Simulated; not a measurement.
# H_i (6-fold void) (+1) in a 96-atom cell of LaNbO4 (I4_1/a), part 2 of 2

Aim: the structure, spin and electronic states of H_i (6-fold void) in LaNbO4 (I4_1/a) with charge +1. The model is a cell of 96 host atoms with 1 H put in.

Plane-wave PAW DFT, LDA; relaxation and single points of a defect supercell at fixed charge in a uniform background.

So far: The starting structure; Relaxing the atoms, LDA.

## Step 2: Relaxing the atoms, LDA (continued)

Level of this step: plane-wave PAW DFT, LDA; relaxation of all atoms of a defect supercell at fixed charge in a uniform background.

Relaxation path (22 of 34):

| step | energy less that of the first step (eV) | largest force component (eV/Å) |
| --- | --- | --- |
| 1 | 0.0000 | 2.9028 |
| 3 | -1.3801 | 0.6036 |
| 4 | -1.8107 | 1.2528 |
| 6 | -3.1509 | 1.4460 |
| 7 | -3.5510 | 1.2196 |
| 9 | -3.7899 | 0.5854 |
| 10 | -3.8342 | 0.2767 |
| 12 | -3.8732 | 0.2217 |
| 14 | -3.8892 | 0.1709 |
| 15 | -3.8977 | 0.1506 |
| 17 | -3.9370 | 0.4259 |
| 18 | -3.9783 | 0.3162 |
| 20 | -3.9878 | 0.1094 |
| 21 | -3.9972 | 0.1067 |
| 23 | -4.0034 | 0.0410 |
| 25 | -4.0064 | 0.0237 |
| 26 | -4.0075 | 0.0224 |
| 28 | -4.0085 | 0.1112 |
| 29 | -4.0099 | 0.0374 |
| 31 | -4.0103 | 0.0157 |
| 32 | -4.0103 | 0.0443 |
| 34 | -4.0105 | 0.0047 |

Relaxation steps 11, 19, 30 were tried and not accepted.

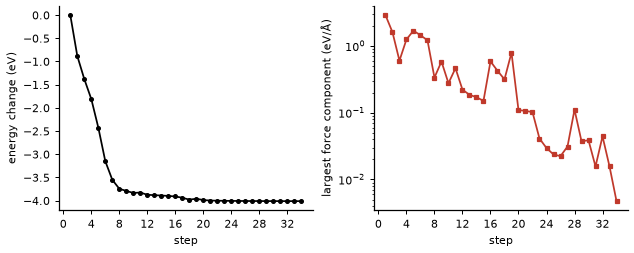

Energy and largest force along the relaxation.

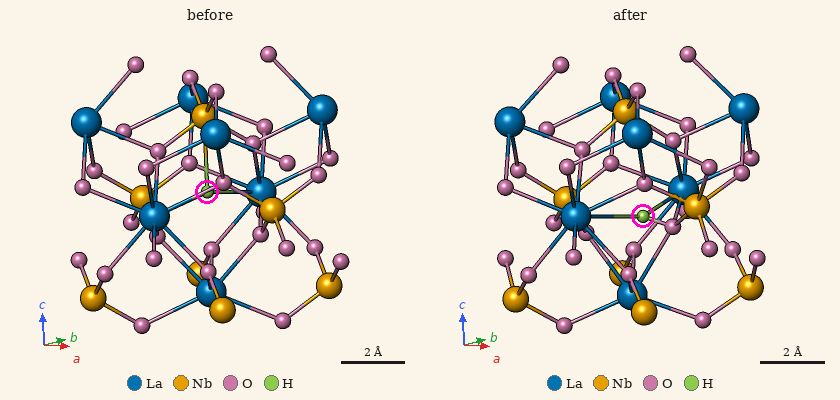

Before and after: the atoms that start within 5 Å of the centre. H97, which moves most, is ringed if it is among them.

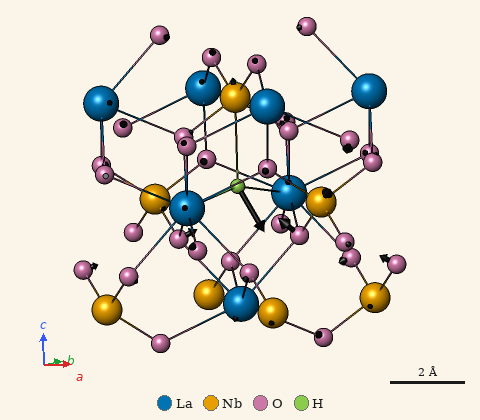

Displacements in the relaxation from the typed sites near the centre, exaggerated, the mean shift taken out; the longest in the cell stands for 0.90 Å.

The atoms that moved most (Å, from the sites as typed, ahead of the random displacement, the mean shift of all atoms taken out):

```csv
atom,dx,dy,dz,length
H97,0.448,0.089,-0.773,0.898
O84,-0.181,-0.263,0.266,0.416
Nb31,0.195,-0.133,0.147,0.278
O85,0.202,0.098,0.112,0.251
O39,-0.123,0.121,-0.169,0.241
O45,-0.160,-0.107,0.107,0.220
O68,-0.052,-0.171,-0.041,0.184
O44,0.134,0.064,0.050,0.156
```

The largest force component ends at 0.0047 eV/Å, within the tolerance of 0.01 eV/Å. The energy fell by 4.01 eV, counted from the randomly displaced start.

Neighbours of H97 at the end:

| atom | distance (Å) |
| --- | --- |
| O84 | 1.000 |
| O85 | 1.927 |
| O96 | 2.423 |
| Nb31 | 2.478 |
| La74 | 2.583 |
| O82 | 2.596 |
| O92 | 2.637 |
| La52 | 2.713 |

Among the atoms that came to bonding distance: O84–H97 1.00 Å (from 2.16).

## Step 3: Levels and charges at this geometry

This run also reports how far each state near the gap is spread.

The input, qp1.point/input.yaml:

```yaml
crystal:
  checkpoint: "../qp1.relax_smeared.run"
  host: checkpoint
total_charge: 1
basis:
  ecutwfc: 420
  xc_grid: 2
hamiltonian:
  xc: lda
kpoints:
  mp_grid: { grid: [1, 1, 1] }
scf:
  occupations: { method: fermi_dirac, width: 0.01 }
  max_iter: 60
output:
  forces: true
  eigenvalues: true
  charged_corrections:
    epsilon: [4.92, 4.92, 4.71]
    static_epsilon: [22.11, 22.11, 14.73]
    defect_position: [0.75, 0.75, 0.784744]
  eigenstates: { localisation: true }
  populations: true
  band_densities: [{ bands: [v1, v1] }, { bands: [c1, c1] }]
  write_density: true
  write_potential: true
  volumetric_format: npy
  elf: true
checkpoint:
  write: "../qp1.point.run"
  compress: false
  write_wavefunctions: false
  write_every: 100000
```

The run is started by

```console
> dft run input.yaml --threads 4 --pin off --max-ram 7536MiB --backend cpu --events-out ev --progress --plain --runs-dir out
```

Numbers of over 12 decimals in the logs are rounded to 6 here.

Output:

```text
[...]
crystal.checkpoint: the structure is that of <dir>, a `relax` run, at its step 34: its result, under lda at a charge of 1 e; 97 atoms read, 0 with a starting moment; no density is read with it (checkpoint.read); crystal.structure_sha256 for this input is
La: projections on atomic orbitals take those of the free atom [Kr 4d10] 4f0 5s2 5p6 5d1 6s2, of charge +0.00 (hamiltonian.pseudopotentials.projection_atoms); the dataset's partial waves leave at most 1.9e-5 of an orbital's norm unspanned inside its sphere
[...]
Crystal: 97 atoms, lattice volume = 1284.243 Å³
Basis set: ecut = 420 eV, 25065 PW (Γ), exchange–correlation on 144×144×160 points (8 copies of the dense FFT grid, shifted against one another)
Bands: 481, of which v1, the nominal top of the filled ones, is band 384 counted from 1 (383 counted from 0)
Symmetry: 1 space group operations
[...]
k-points: 1
[...]
SCF iter   1: F=—  HF=-204010.150000 eV  |F-HF|=—  |Δ(HF+E_count)|=         —  Δρ=1.62e-2  dr2=3.31e0  ethr=1.77e-3  ⟨swp⟩=6.0  Hψ=1944  notcnv=0  defer=63
[...]
SCF iter  11: F=-204009.414908 eV  HF=-204009.414908 eV  |F-HF|=1.28e-9  |Δ(HF+E_count)|=   2.68e-8  Δρ=7.51e-7  dr2=6.53e-9  ethr=1.30e-11  ⟨swp⟩=8.0  Hψ=2977  notcnv=0
SCF 1 converged in 11 iterations: F = -204009.414908 eV  dr2 = 6.53e-9
[...]
SCF converged after 11 iterations
Free energy (F): -204009.414908 eV
[...]
Internal energy: -204009.414908 eV  (E = F + TS)
E sigma→0 (E₀):  -204009.414908 eV
Fermi energy:    10.961693 eV
[...]
--- Forces (eV/Å), atoms counted from 1 ---
  atom   1  La     0.00028490     0.00028038     0.00093901
  atom   2  La     0.00011620    -0.00032577     0.00123583
  [... 49 atoms left out ...]
  atom  52  La    -0.00013727     0.00289595     0.00099214
  [... 25 atoms left out ...]
  atom  78  Nb    -0.00064140     0.00125395     0.00189142
  atom  79  Nb    -0.00238511    -0.00105209    -0.00120237
  [... 2 atoms left out ...]
  atom  82  O     -0.00040347    -0.00133291     0.00011184
  [... 1 atom left out ...]
  atom  84  O     -0.00470586    -0.00386784     0.00200298
  atom  85  O     -0.00015867    -0.00118177    -0.00213762
  [... 1 atom left out ...]
  atom  87  O      0.00113782     0.00077937    -0.00070322
  [... 1 atom left out ...]
  atom  89  O      0.00101145     0.00174760     0.00047012
  [... 6 atoms left out ...]
  atom  96  O      0.00104243    -0.00056350    -0.00018192
  atom  97  H      0.00463999     0.00481075    -0.00246093
  max |Σ_I F_I| component: 1.01e-5 eV/Å
[...]
F Makov-Payne    = n/a  (the rows are of the electrons' constant alone; dft place-levels tells what screens the charge)
[...]
--- Band table (eV) ---
[...]
--- Löwdin populations: 97 sites ---
  site symbol       q [e]
     0     La     10.1207
     1     La     10.1309
  [... 49 atoms left out ...]
    51     La     10.0975
  [... 25 atoms left out ...]
    77     Nb     11.5452
    78     Nb     11.5338
  [... 2 atoms left out ...]
    81      O      6.5373
  [... 1 atom left out ...]
    83      O      6.5751
    84      O      6.5538
  [... 1 atom left out ...]
    86      O      6.5357
  [... 1 atom left out ...]
    88      O      6.5135
  [... 6 atoms left out ...]
    95      O      6.5032
    96      H      0.6246
  spilling = 0.003892 (of n_electrons = 768.000000)
--- Band densities, each state counted as filled ---
  window                                       electrons  max residual (eV)  cut levels
  bands: [v1, v1]                               2.000000             1.5e-9           0
  bands: [c1, c1]                               2.000000             1.7e-4           0
```

Run time: 18 s. Hardware: 4 threads of Intel Xeon 6975P-C (Granite Rapids), shared host; peak memory 2 GiB; 65 s of CPU time.

From eigenstates.tsv, first k-point; energies on the run's zero. The participation number counts the atoms that a state is spread over, of 97; bands count from 0.

```csv
spin,band,energy (eV),occupation,participation,largest share on,share
both,378,8.976,2.00,48.5,O90,0.04
both,379,8.999,2.00,36.1,O91,0.06
both,380,9.007,2.00,59.4,O62,0.03
both,381,9.020,2.00,56.9,O94,0.03
both,382,9.034,2.00,55.3,O23,0.03
both,383,9.069,2.00,38.8,O23,0.05
both,384,12.854,0.00,4.1,Nb31,0.48
both,385,12.988,0.00,4.6,Nb31,0.45
both,386,13.197,0.00,17.5,Nb30,0.14
both,387,13.213,0.00,22.3,Nb79,0.15
both,388,13.231,0.00,24.6,Nb56,0.14
```

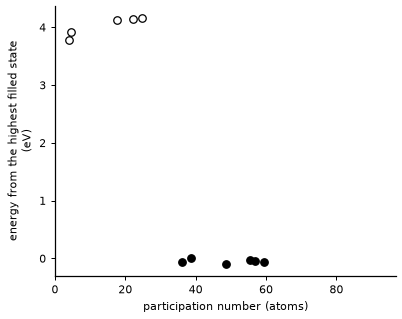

States next to the filling edge at the first k-point: energy against spread. Filled marks are occupied, open marks empty.

Under LDA at the zone centre alone, the highest filled state is spread over 39 of 97 atoms, and the lowest empty one, 3.79 eV above it, is spread over 4 of 97 atoms.

Valence electrons by atom (Löwdin), nearest atoms first, with the excess over far atoms of the same element, which can also hold differences between inequivalent host sites (the log counts sites from 0):

| atom | distance from the centre (Å) | electrons | excess |
| --- | --- | --- | --- |
| H97 | 0.90 | 0.625 | - |
| O84 | 1.77 | 6.575 | 0.044 |
| O85 | 1.92 | 6.554 | 0.022 |
| O87 | 2.10 | 6.536 | 0.004 |
| O82 | 2.14 | 6.537 | 0.006 |
| O96 | 2.35 | 6.503 | -0.028 |
| O89 | 2.37 | 6.514 | -0.018 |
| Nb78 | 2.58 | 11.545 | 0.010 |

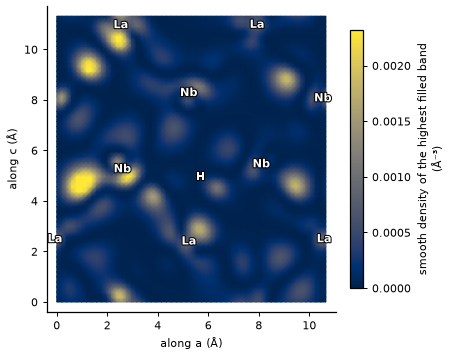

Smooth density of the highest filled band in the ac plane at fractional y = 0.750, through the centre, with atoms of La and Nb and H within 0.45 Å of it.

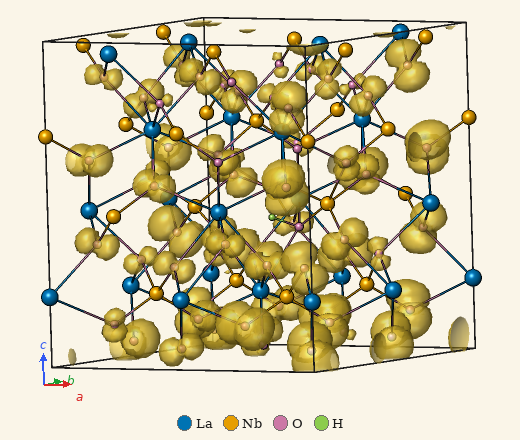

Surface of smooth density of the highest filled band = 0.0059 Å⁻³, which holds about 70 % of the integral of its size.

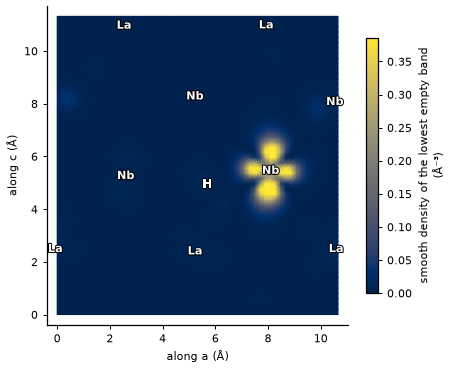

Smooth density of the lowest empty band in the ac plane at fractional y = 0.750, through the centre, with atoms of La and Nb and H within 0.45 Å of it.

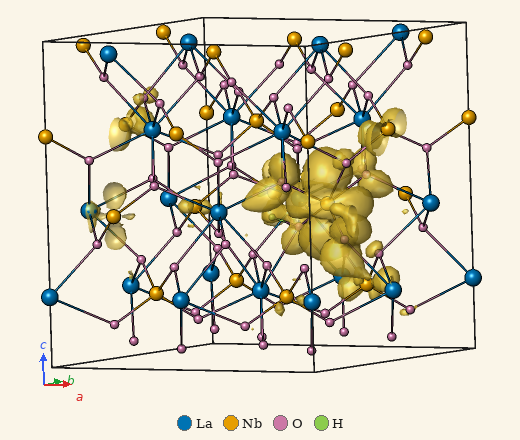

Surface of smooth density of the lowest empty band = 0.011 Å⁻³, which holds about 70 % of the integral of its size.

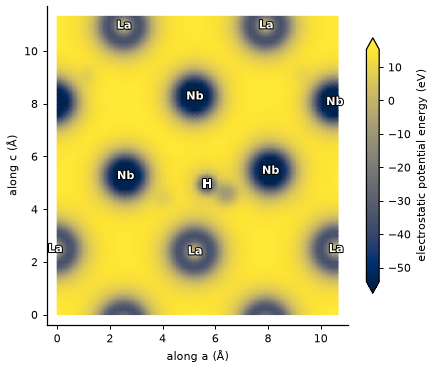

Electrostatic potential energy in the ac plane at fractional y = 0.750, through the centre, with atoms of La and Nb and H within 0.45 Å of it. With pseudopotentials it is smooth inside the atoms' cores, unlike the true potential.

From the caveats of place-levels on the LDA run of this state at the zone centre alone, each cut to its opening words:

- charge +1: it parts from the run at its places by a charge that spreads by about 3 Å along one vector (1.8 Å or more is wide), by its potential at epsilon [4.92, 4.92, [...]
- charge +1: its only k-point is the zone centre, where a defect's energies can be off by tenths of an eV or more
- charge +1: its displacements don't fall off away from the defect: farther atoms stand 0.072 Å off the host's places

## Step 4: Results

```
charge                                                                 : +1
total moment                                                           : none, the run has no spin polarisation
energy gained in the first finished relaxation of this state as set up : 4.01 eV, from the start as set up
largest displacement from the places given at the start                : 0.90 Å
neighbours of H97                                                      : O 1.00, O 1.93, O 2.42, Nb 2.48, La 2.58, O 2.60, O 2.64 Å
highest filled state at the first k-point                              : spread over 39 of 97 atoms
lowest empty state at the first k-point                                : 3.79 eV above it, spread over 4 of 97 atoms
```

In words: At charge +1 the cell relaxes by 4.01 eV from its start (a figure that depends in part on that start) in its first finished relaxation; after the last one (LDA) atoms stand up to 0.90 Å from the places given at the start; at the first k-point the highest filled state is spread over 39 of 97 atoms and the lowest empty one lies 3.79 eV above it. place-levels (LDA) holds charge +1 at 0 μB. The energy fell by 4.011 eV from the randomly displaced start; against the sites as typed, H97 ends farthest off, by 0.90 Å, once the mean shift is taken out. H97 ends 0.90 Å from where it was put, so the defect's name tells the start alone. Against a neutral run at the same places, place-levels reads the difference in charge as wide (3.02 Å where it is widest against the cell, wide from 1.85 Å); the carrier so read can be that of either run. Limits: sampling at the zone centre alone can move energies of charged and open-shell states by tenths of an eV or more in cells of this size; LDA makes the gap too small and tends to spread out bound carriers; spin–orbit coupling, which can matter with heavy atoms, is left out.

[Logs are printed without paths, hosts, clocks, repeated set-up lines and the standing remarks that a program may print on its own settings, such as how far it seeks lower states.]

[Hosts, paths, dates, database ids (printed as entryN), source tags and the programs' standing remarks are cut or masked in the printed files.]

[A defect's name tells the site on which it was built; relaxed atoms can leave that site.]

[For some hosts the program warned that the k-mesh of the response run may be too coarse for force constants and the static dielectric constant; such warnings are not shown here.]
